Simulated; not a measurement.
# Charge state −1 of Cu_Ga in GaN (F-43m), part 2 of 2

One charge state (−1) of a substitutional impurity in GaN (F-43m), run in a cell of 54 host atoms with 1 Ga taken out and 1 Cu put in.

Plane-wave PAW DFT, r2SCAN; relaxation and single points of a defect supercell at fixed charge in a uniform background.

So far: The structure; Geometry, r2SCAN.

### 2. Geometry, r2SCAN (continued)

Level of this step: plane-wave PAW DFT, r2SCAN; relaxation of all atoms of a defect supercell at fixed charge in a uniform background; PAW set soft_1.

Relaxation path:

| step | energy less that of the first step (eV) | largest force component (eV/Å) |
| --- | --- | --- |
| 1 | 0.0000 | 1.7134 |
| 2 | -1.1616 | 0.9070 |
| 3 | -1.5468 | 0.2266 |
| 4 | -1.5398 | 0.3411 |
| 5 | -1.5560 | 0.0351 |
| 6 | -1.5562 | 0.0132 |
| 7 | -1.5563 | 0.0072 |
| 8 | -1.5563 | 0.0098 |
| 9 | -1.5564 | 0.0119 |
| 10 | -1.5564 | 0.0056 |
| 11 | -1.5564 | 0.0025 |

Relaxation step 4 was tried and not accepted.

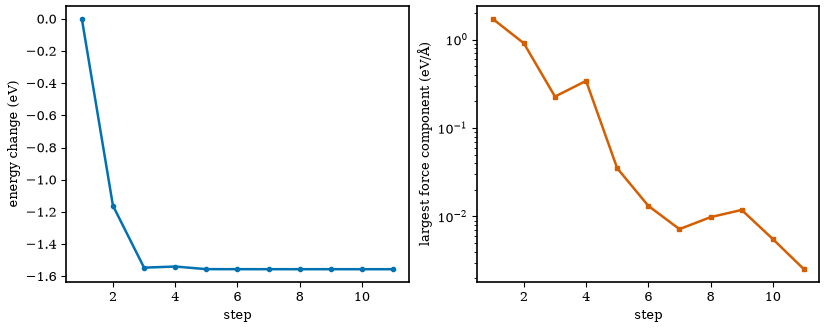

Energy and largest force along the relaxation.

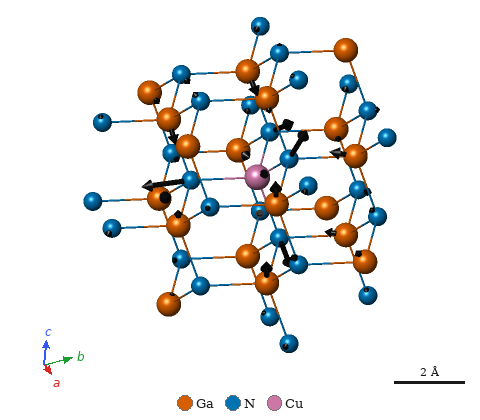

Displacements in the relaxation from the typed sites near the centre, exaggerated, the mean shift taken out; the longest in the cell stands for 0.07 Å.

The atoms that moved most (Å, from the sites as typed, ahead of the random displacement, the mean shift of all atoms taken out):

| atom | dx | dy | dz | length |
| --- | --- | --- | --- | --- |
| N30 | -0.046 | 0.049 | -0.033 | 0.075 |
| N36 | 0.053 | 0.045 | 0.022 | 0.073 |
| N34 | -0.030 | -0.058 | 0.011 | 0.066 |
| N18 | 0.025 | -0.041 | -0.001 | 0.048 |
| Ga51 | 0.017 | -0.017 | -0.026 | 0.035 |
| Ga53 | 0.018 | -0.010 | -0.023 | 0.031 |
| Ga29 | 0.010 | 0.020 | 0.019 | 0.030 |
| Ga13 | -0.015 | -0.007 | 0.023 | 0.029 |

The largest force component ends at 0.0025 eV/Å, within the tolerance of 0.02 eV/Å. The energy fell by 1.56 eV, counted from the randomly displaced start.

Neighbours of Cu35 at the end:

| atom | distance (Å) |
| --- | --- |
| N18 | 1.973 |
| N34 | 2.002 |
| N36 | 2.024 |
| N30 | 2.032 |
| Ga13 | 3.147 |
| Ga17 | 3.149 |
| Ga21 | 3.156 |
| Ga51 | 3.157 |
| Ga23 | 3.158 |
| Ga5 | 3.160 |
| Ga29 | 3.162 |
| Ga53 | 3.170 |
| Ga25 | 3.171 |
| Ga33 | 3.171 |
| Ga31 | 3.182 |
| Ga47 | 3.187 |

### 3. Single point

This run also reports how far each state near the gap is spread, and the spin density at the nuclei.

qm1_M1.point/input.yaml

```yaml
crystal:
  checkpoint: "../qm1_M1.relax.run"
  host: checkpoint
total_charge: -1
basis:
  ecutwfc: 500
  xc_grid: 2
hamiltonian:
  xc: r2scan
  pseudopotentials: { kind: paw, paw: { folder: soft_1 } }
kpoints:
  mp_grid: { grid: [2, 2, 2], shift: [0.5, 0.5, 0.5] }
magnetization:
  spin_polarized: true
  initial_magnetization: 1
  spin_locking: { lock_magnetization: hard }
scf:
  occupations: { method: fermi_dirac, width: 0.01 }
  max_iter: 60
output:
  forces: true
  eigenvalues: true
  charged_corrections:
    epsilon: 6.0
    static_epsilon: 10.56
    defect_position: [0.333333, 0.666667, 0.666667]
  eigenstates: { localisation: true }
  populations: true
  efg: {}
checkpoint:
  read: "../qm1_M1.relax.run"
  write: "../qm1_M1.point.run"
  compress: false
  write_wavefunctions: false
  write_every: 100000
```

On the command line:

```console
> dft run input.yaml --threads 4 --pin off --max-ram 15073MiB --backend cpu --events-out ev --progress --plain --runs-dir out
```

Numbers of over 12 decimals in the logs are rounded to 6 here.

What it wrote:

```text
[...]
crystal.checkpoint: the structure is that of <dir>, a `relax` run, at its step 11: its result, under r2scan at a charge of -1 e; 54 atoms read, 1 with a starting moment; crystal.structure_sha256 for this input is
[...]
Crystal: 54 atoms, lattice volume = 614.353 Å³
Basis set: ecut = 500 eV, 15593 PW (Γ), exchange–correlation on 144×144×144 points (8 copies of the dense FFT grid, shifted against one another)
Bands: 301, of which v1, the nominal top of the filled ones, is band 247 counted from 1 (246 counted from 0)
Symmetry: 1 space group operations
[...]
k-points: 4 of 8 (time reversal used)
[...]
Stability of the state it starts from, as read at its close in the collinear treatment: not read, because the mixer in use, unlike msr1, does not test its closes by its own steps (another_mixer); its run was given moments
Starting moments: Σ|m| = 1 μB on 1 of 54 sites; this step starts from the density that it was given
[...]
SCF iter   2: F=-115588.688324 eV  HF=-115588.688324 eV  |F-HF|=3.65e-8  |Δ(HF+E_count)|=   2.95e-8  Δρ=1.69e-6 (↑1.47e-6 ↓1.69e-6)  dr2=3.27e-8  dr2_τ=1.56e-10  dr2_m=2.12e-10  M=1.000 μB ∫|m|=1.134 μB  ethr=9.87e-12  ⟨swp⟩=3.0  Hψ=6384  notcnv=0
SCF 1 converged in 2 iterations: F = -115588.688324 eV  dr2 = 3.27e-8
[...]
this state was not tested for a lower state beside it, because the mixer in use, unlike msr1, does not test its closes by its own steps (another_mixer; see scf.mixing.algorithm and scf.lower_state_search)
SCF converged after 2 iterations
Magnetization: 1.0000 μB (247.0000 up, 246.0000 down)
Absolute magnetization: 1.1325 μB (∫|ρ↑−ρ↓|, with the PAW one-centre terms)
[...]
Per-site moments (μB) at R_I (Å): [(1.7068603235785905e-5, 0.802597), (0.000147422, 0.804466), (6.605698773674138e-6, 0.802834), [... 51 left out ...]
Free energy (F): -115588.688324 eV
[...]
Internal energy: -115588.688310 eV  (E = F + TS)
E sigma→0 (E₀):  -115588.688317 eV
Entropy (-TS):   -0.000014 eV (-0.000 meV/atom)
Fermi energy:    10.592296 (↑ 11.255647, ↓ 10.592296) eV
[...]
--- Forces (eV/Å), atoms counted from 1 ---
  atom   1  Ga     0.00080008    -0.00059160     0.00035064
  atom   2  N      0.00038488     0.00028878     0.00006084
  [... 10 atoms left out ...]
  atom  13  Ga    -0.00017392    -0.00000821    -0.00092617
  [... 4 atoms left out ...]
  atom  18  N      0.00008084     0.00156309    -0.00062072
  [... 2 atoms left out ...]
  atom  21  Ga    -0.00010119    -0.00031566     0.00142898
  [... 1 atom left out ...]
  atom  23  Ga     0.00015904    -0.00017698     0.00026570
  [... 6 atoms left out ...]
  atom  30  N     -0.00055902    -0.00213824    -0.00164201
  [... 3 atoms left out ...]
  atom  34  N     -0.00015043     0.00066696    -0.00184330
  atom  35  Cu    -0.00245607    -0.00148834     0.00132058
  atom  36  N      0.00227611    -0.00012567     0.00008046
  [... 14 atoms left out ...]
  atom  51  Ga    -0.00120585     0.00056659     0.00041133
  [... 1 atom left out ...]
  atom  53  Ga     0.00028405     0.00023753     0.00162617
  [... 1 atom left out ...]
  max |Σ_I F_I| component: 6.85e-3 eV/Å
--- PAW observables at the nuclei: V_zz in 10²¹ V/m², potentials from the cell's mean, atoms counted from 1 ---
  [... 24 lines on atoms farther from the defect left out ...]
  atom  13  Ga V_zz =    -1.720287   η = 0.3618   by run symmetry: allowed
            electrostatic potential = -4135.140930 V   contact ρ = 191345.961125 e/Å³   contact ρ_s (e/Å³): all electrons -0.178779, valence -0.178023
  [... 8 lines on atoms farther from the defect left out ...]
  atom  18  N  V_zz =    +0.875236   η = 0.5626   by run symmetry: allowed
[...]
atom  21  Ga V_zz =    -2.741929   η = 0.2562   by run symmetry: allowed
[...]
atom  23  Ga V_zz =    -3.269402   η = 0.3021   by run symmetry: allowed
[...]
atom  30  N  V_zz =    -2.528592   η = 0.2688   by run symmetry: allowed
[...]
atom  34  N  V_zz =    -1.652909   η = 0.5935   by run symmetry: allowed
[...]
atom  35  Cu V_zz =   -17.364414   η = 0.8717   by run symmetry: allowed
[...]
atom  36  N  V_zz =    -2.339429   η = 0.3199   by run symmetry: allowed
[...]
atom  51  Ga V_zz =    -2.240957   η = 0.1996   by run symmetry: allowed
[...]
atom  53  Ga V_zz =    -2.874329   η = 0.0831   by run symmetry: allowed
[...]
--- Charged-cell corrections in eV (Makov–Payne, q = -1.000 e, ε = 6.000 of the electrons, 10.560 with the ions) ---
[...]
E_corr1          = +0.407697  (monopole, q²α_M/2εL)
  F Makov-Payne    = n/a  (the rows are of the electrons' constant alone; dft place-levels tells what screens the charge)
[...]
--- Band table (eV; the first three rows and the last of 8) ---
[...]
[... further k-points left out ...]
--- Löwdin populations: 54 sites ---
  site symbol       q [e]    m [muB]
     0     Ga     12.1776     0.0000
     1      N      5.8145     0.0002
  [... 10 atoms left out ...]
    12     Ga     12.1952    -0.0042
  [... 4 atoms left out ...]
    17      N      5.8518     0.2221
  [... 2 atoms left out ...]
    20     Ga     12.1939    -0.0045
  [... 1 atom left out ...]
    22     Ga     12.1950    -0.0021
  [... 6 atoms left out ...]
    29      N      5.9240     0.0435
  [... 3 atoms left out ...]
    33      N      5.8914     0.1271
    34     Cu     17.8480     0.4967
    35      N      5.9185     0.0561
  [... 14 atoms left out ...]
    50     Ga     12.1978    -0.0011
  [... 1 atom left out ...]
    52     Ga     12.1975     0.0003
  [... 1 atom left out ...]
  spilling = 0.001919 (of n_electrons = 493.000000)
```

The job ended after 2 min (4 threads of Arm Neoverse V2, shared host; peak memory 5 GiB).

From eigenstates.tsv, first k-point; energies on the run's zero. The participation number counts the atoms that a state is spread over, of 54; bands count from 0.

```csv
spin,band,energy (eV),occupation,participation,largest share on,share
down,240,9.016,1.00,11.4,Cu35,0.25
down,241,9.170,1.00,13.5,Cu35,0.24
down,242,9.225,1.00,31.3,Cu35,0.06
down,243,9.271,1.00,9.6,Cu35,0.29
down,244,10.257,1.00,3.5,Cu35,0.49
down,245,10.511,1.00,4.1,Cu35,0.44
down,246,10.887,0.00,3.2,Cu35,0.52
down,247,12.311,0.00,52.9,N38,0.02
down,248,14.062,0.00,52.6,Ga37,0.03
down,249,14.116,0.00,49.3,Ga11,0.03
down,250,14.121,0.00,48.5,Ga15,0.03
up,241,8.978,1.00,10.6,Cu35,0.27
up,242,9.136,1.00,28.4,Cu35,0.06
up,243,9.184,1.00,29.8,N38,0.05
up,244,9.728,1.00,8.2,Cu35,0.25
up,245,9.995,1.00,4.9,Cu35,0.39
up,246,10.215,1.00,5.1,Cu35,0.35
up,247,12.296,0.00,52.9,N38,0.02
up,248,14.053,0.00,52.7,Ga37,0.03
up,249,14.107,0.00,49.8,Ga7,0.03
up,250,14.113,0.00,48.5,Ga39,0.03
up,251,14.121,0.00,49.4,Ga15,0.03
```

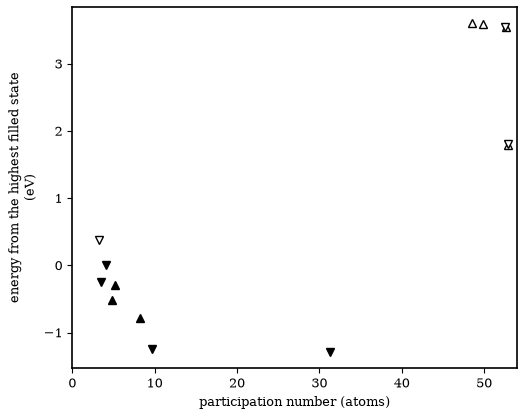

States next to the filling edge at the first k-point: energy against spread. Filled marks are occupied, open marks empty; triangles up and down are the spins.

Under r2SCAN at the first k-point of a 2×2×2 shifted mesh, the highest filled state is spin down, spread over 4 of 54 atoms, and the lowest empty one, 0.38 eV above it, is spin down, spread over 3 of 54 atoms.

Löwdin populations of the atoms near the centre, and their excess over far atoms of the same element, which can also hold differences between inequivalent host sites (the log counts sites from 0):

```csv
atom,distance from the centre (Å),electrons,excess
Cu35,0.02,17.848,-
N18,1.99,5.852,0.035
N34,2.00,5.891,0.074
N36,2.01,5.919,0.102
N30,2.03,5.924,0.107
Ga51,3.15,12.198,0.020
Ga53,3.15,12.197,0.019
Ga23,3.15,12.195,0.017
```

The largest moments in the atoms' spheres: Cu35 0.53, N18 0.14, N34 0.08, N36 0.04, N30 0.03, N50 0.02 μB.

Isotropic hyperfine couplings from the contact spin densities (Fermi contact term with core polarisation, no dipolar part), the largest:

```
atom  isotope  distance from the centre (Å)  contact spin density (e/Å³)  A (MHz)
Cu35     63Cu                          0.02                       -0.804   -141.3
 Ga5     69Ga                          3.17                       -0.243    -38.7
Ga17     69Ga                          3.17                       -0.193    -30.8
Ga13     69Ga                          3.16                       -0.179    -28.5
Ga21     69Ga                          3.16                       -0.155    -24.7
 N18      14N                          1.99                        0.476     22.8
Ga33     69Ga                          3.18                       -0.126    -20.0
 N34      14N                          2.00                        0.253     12.1
Ga23     69Ga                          3.15                      -0.0715    -11.4
Ga53     69Ga                          3.15                       0.0539      8.6
```

From the caveats of place-levels on the r2SCAN run of this state at a 2×2×2 shifted mesh, each cut to its opening words:

- charge −1 (1 μB): its alignment with the host at atomic sites is doubtful: the mean over the far sites moves by +0.1186 eV from their farther parts to their nearer, more than [...]
- charge −1 (1 μB): flagged: stability check not made

### 4. Results

| Property | Result |
| --- | --- |
| charge | −1 |
| total moment | 1.00 μB, locked in the input |
| energy gained in the first finished relaxation of this state as set up | 1.56 eV, from the randomly displaced start |
| largest displacement from the ideal sites | 0.07 Å |
| neighbours of Cu35 | N 1.97, N 2.00, N 2.02, N 2.03, Ga 3.15, Ga 3.15, Ga 3.16, Ga 3.16, Ga 3.16, Ga 3.16, Ga 3.16, Ga 3.17, Ga 3.17, Ga 3.17 Å |
| correction by place-levels, image charge and alignment (r2SCAN) | 0.22 eV |
| move of Cu35 off its site | 0.02 Å |
| highest filled state at the first k-point | spin down, spread over 4 of 54 atoms |
| lowest empty state at the first k-point | 0.38 eV above it, spin down, spread over 3 of 54 atoms |
| largest moment in an atom's sphere | 0.53 μB on Cu35 |
| largest contact hyperfine coupling | -141 MHz (63Cu, Cu35) |

At charge −1 the cell relaxes by 1.56 eV from its start (a figure that depends in part on that start) in its first finished relaxation; after the last one (r2SCAN) atoms stand up to 0.07 Å from the ideal sites; at the first k-point the highest filled state is spread over 4 of 54 atoms and the lowest empty one lies 0.38 eV above it. place-levels (r2SCAN) holds charge −1 at 1 μB, and puts (0/−1) at 1.04 eV and (−1/−2) at 2.17 eV (with band filling) above the valence top, with a gap of 2.17 eV. The energy fell by 1.556 eV from the randomly displaced start; against the sites as typed, N30 ends farthest off, by 0.07 Å, once the mean shift is taken out. Against a neutral run at the same places, place-levels reads the difference in charge as narrow (1.35 Å where it is widest against the cell, wide from 1.35 Å); the carrier so read can be that of either run. Keep in mind: r2SCAN makes the gap too small and tends to spread out bound carriers.

[Logs are printed without paths, hosts, clocks, repeated set-up lines and the standing remarks that a program may print on its own settings, such as how far it seeks lower states.]

[Hosts, paths, dates, database ids (printed as entryN), source tags and the programs' standing remarks are cut or masked in the printed files.]

[A defect's name tells the site on which it was built; relaxed atoms can leave that site.]

[For some hosts the program warned that the k-mesh of the response run may be too coarse for force constants and the static dielectric constant; such warnings are not shown here.]
